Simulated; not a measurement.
# Reflectivity of K₂S

K₂S, cubic, space group Fm3̄m (No. 225), a = 7.391 Å. The program computed the response with r²SCAN, from independent transitions between the bands, on a mesh of 6 × 6 × 6 k-points, with Gaussian lines of 0.17 eV full width. The curve follows from the dielectric function.

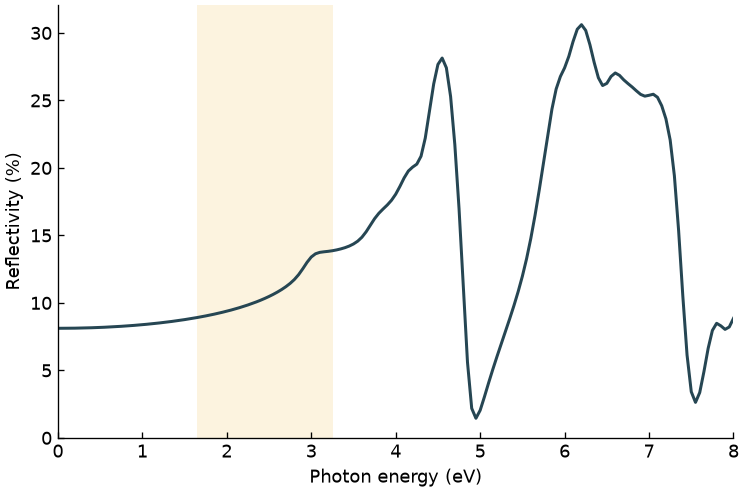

At normal incidence a surface in air reflects 9.4 % of light of 2.0 eV. In the range shown reflectivity peaks at 6.2 eV with 31 %. Visible light is shaded.

Weak waves in the curves can still stem from the k-mesh. The attraction between electron and hole is left out; it would move strength to lower energies. Local fields are left out too. r²SCAN as a rule gives too small a gap, so direct absorption probably starts at a higher energy in the real crystal.

Measured cost: 12 s on 4 threads of Intel Xeon Platinum 8259CL at 2.50GHz (Skylake/Cascade Lake), shared host (SCF and optical response, r2SCAN, K2S, 3 atoms, k-mesh 5×5×5, cutoff 500 eV, dense mesh 6×6×6).
